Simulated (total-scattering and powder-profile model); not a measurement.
# Pair distribution function of BiClO

BiClO in the tetragonal space group P4/nmm; a = 3.886 Å and c = 7.349 Å. G(r) = 4πr(ρ(r) − ρ₀) was simulated for X-rays from the atoms' positions and thermal motion, cut at Q = 20 Å⁻¹ as a measurement would be.

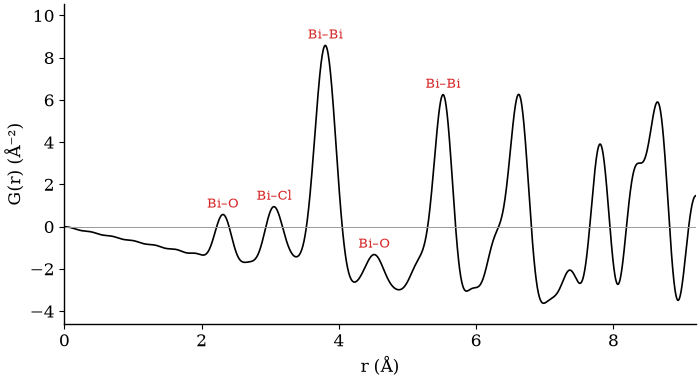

Bi–O pairs make the first peak, at 2.31 Å. In the structure Bi has four O neighbours at 2.31 Å. Next come O–O pairs at 2.75 Å. With X-rays a pair counts by the product of its electrons: Bi–Bi weighs 108 times as much as O–O. Below the first distance there are no pairs, so G(r) falls along −4πρ₀r, here with ρ₀ = 0.054 atoms/Å³; the ripples on that line and between the peaks come from the cut at Q = 20 Å⁻¹.
